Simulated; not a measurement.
# Lattice vibrations of MgO along high-symmetry lines

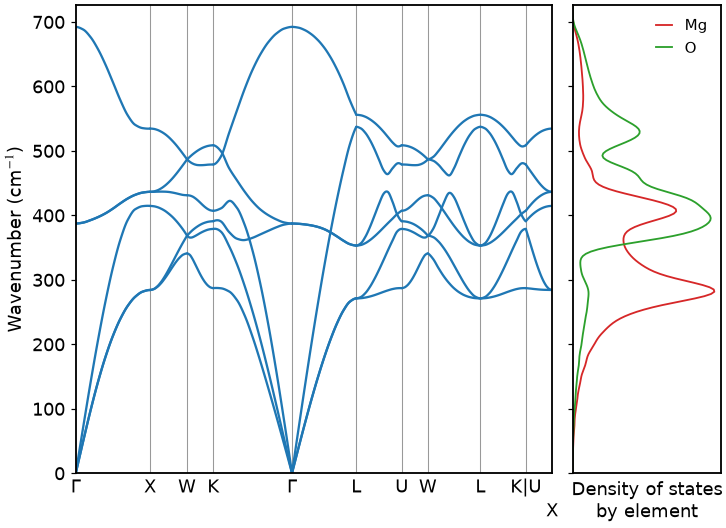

Periclase (MgO) in the cubic space group Fm3̄m; a = 4.215 Å. The plot shows phonons computed with PBEsol from displaced atoms in supercells that cover a 6 × 6 × 6 mesh of wavevectors, at the computed lattice constants. The density of states is smoothed a little.

On the lines shown the spectrum ends at 692 cm⁻¹, at Γ. In the lowest 30 % of the frequency range Mg has 67 % of the density of states, in the highest quarter O has 77 %. The slopes of the acoustic branches next to Γ give speeds of sound towards X of 6.3 km/s for the two transverse waves and 9.0 km/s for the longitudinal one. Along Γ–X, for example, the two lowest branches coincide: they are the transverse acoustic pair, which reaches 284 cm⁻¹ at X. The zero-point energy comes to 72 meV per atom. Close to Γ the long-range electric field of the longitudinal optical vibrations matters: towards X the highest mode starts at 692 cm⁻¹, while without that field no zone-centre mode would lie above 387 cm⁻¹.

Measured cost: 4.4 min on 1 × NVIDIA GB200 (shared by up to 2 runs) with 18 threads of Arm Neoverse V2, shared host (finite-displacement phonons and thermal conductivity, PBEsol, MgO, 2 atoms in the unit cell, k-mesh 12×12×12, cutoff 420 eV, q-mesh 6×6×6, third-order supercell 3×3×3, dense mesh 25×25×25).
